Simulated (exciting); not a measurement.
**NaSe: 7 runs along one coordinate**

System: NaSe (2 atoms in the cell).
Method: Kohn-Sham DFT of a periodic cell, PBEsol, all-electron LAPW+lo, shipped species files, no spin polarisation (exciting sodium).

The 7 runs differ only in the geometry, by an even scaling of the cell at fixed fractional positions. The structure derives from a Materials Project entry.

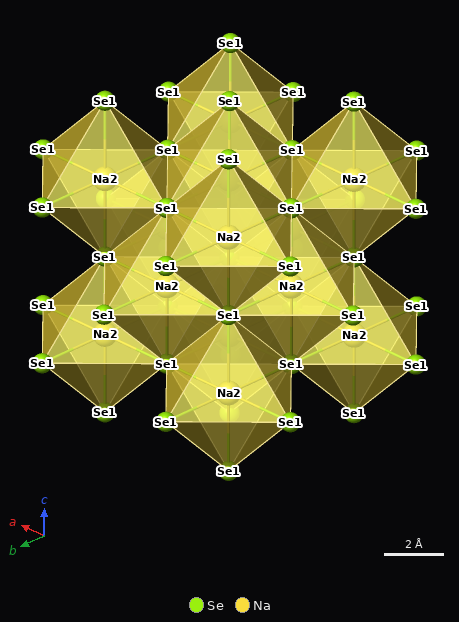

Figure 1. The structure of run 4 (polyhedral view of the cell 4 times as large as that of the calculation, set on its symmetry axes, seen at an oblique angle; polyhedra are completed across the faces of the cell; atoms are numbered from 1 in the order of the input). An atom can appear more than once, as a periodic image.

## Input of run 4
```
<input>
  <title>NaSe</title>
  <structure speciespath="./" tshift="false">
    <crystal scale="1">
      <basevect>0.000000000000 5.656443509523 5.656443509523</basevect>
      <basevect>5.656443509523 0.000000000000 5.656443509523</basevect>
      <basevect>5.656443509523 5.656443509523 0.000000000000</basevect>
    </crystal>
    <species speciesfile="Se.xml" rmt="2">
      <atom coord="0.500000000000 0.500000000000 0.500000000000"/>
    </species>
    <species speciesfile="Na.xml" rmt="2">
      <atom coord="0.000000000000 0.000000000000 0.000000000000"/>
    </species>
  </structure>
  <groundstate do="fromscratch" ngridk="8 8 8" rgkmax="9" gmaxvr="14" lmaxapw="10" lmaxmat="10" lmaxvr="8" xctype="GGA_PBE_SOL" stype="Fermi Dirac" swidth="0.00183747" nempty="10" ValenceRelativity="iora*" epsengy="1e-05" epspot="1e-05" maxscl="60" tforce="true" outputlevel="normal"/>
</input>
```

Command:
```bash
OMP_NUM_THREADS=1 exciting_smp
```

Run 6 has the same physical settings and fractional positions; its lattice vectors (Å) are:
```
   0.000000    3.032651    3.032651
   3.032651    0.000000    3.032651
   3.032651    3.032651    0.000000
```

## Results, with one run withheld

| run | volume per atom (Å³) | free energy per atom, from the lowest run given (meV) |
| --- | --- | --- |
| 1 | 25.209 | 0.00 |
| 2 | 25.746 | 2.37 |
| 3 | 26.282 | 6.31 |
| 4 | 26.818 | 11.36 |
| 5 | 27.355 | 18.25 |
| 6 | 27.891 | ? |
| 7 | 28.428 | 33.45 |

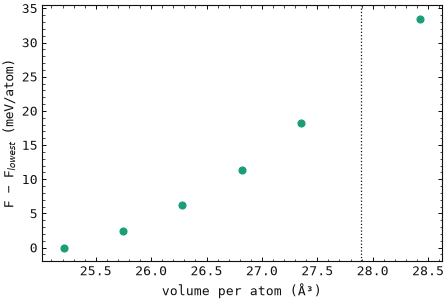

Figure 2. Free energy per atom of the runs given; the dotted line marks run 6.

Estimate the energy of run 6 from the others.

A cubic polynomial in V^(−2/3) (the Birch–Murnaghan form), fitted to the 6 runs given, misses them by at most 0.24 meV per atom. With x = V^(−2/3) − 0.11221 Å⁻², it reads F = 9.3232 − 3638.5 x + 3.0804e+05 x² + 6.5965e+06 x³ (meV per atom). At run 6 it gives 25.43 meV per atom, and the run itself gives 25.24. The fit has no minimum inside this range.

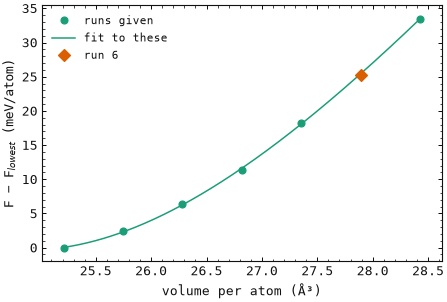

Figure 3. The fit and the withheld run.

## Some lines of the output (run 6)
```
[...]
 Total energy                               :     -2590.65903343
 Fermi energy                               :         0.01892974
 DOS at Fermi energy (states/Ha/cell)       :       103.66518308
 Absolute change in total energy   (target) :  0.381416E-04  ( 0.100000E-04)
 Total energy                               :     -2590.65904053
 Fermi energy                               :         0.01892967
 DOS at Fermi energy (states/Ha/cell)       :       103.66522992
 Absolute change in total energy   (target) :  0.709942E-05  ( 0.100000E-04)
 Total energy                               :     -2590.65904173
 DOS at Fermi energy (states/Ha/cell)       :       103.66522397
 Absolute change in total energy   (target) :  0.120667E-05  ( 0.100000E-04)
 Total energy                               :     -2590.65903838
 Fermi energy                               :         0.01892968
 DOS at Fermi energy (states/Ha/cell)       :       103.66521575
```

Wall-clock times with 2 atoms in the input: PBEsol single point, 4.2 min; PBEsol equation of state (6 runs), 3.4 to 4.4 min each. They ran on one thread of Arm Neoverse V1. The times give a sense of scale, and aren't a controlled comparison. The hosts were shared, so the times are rough.
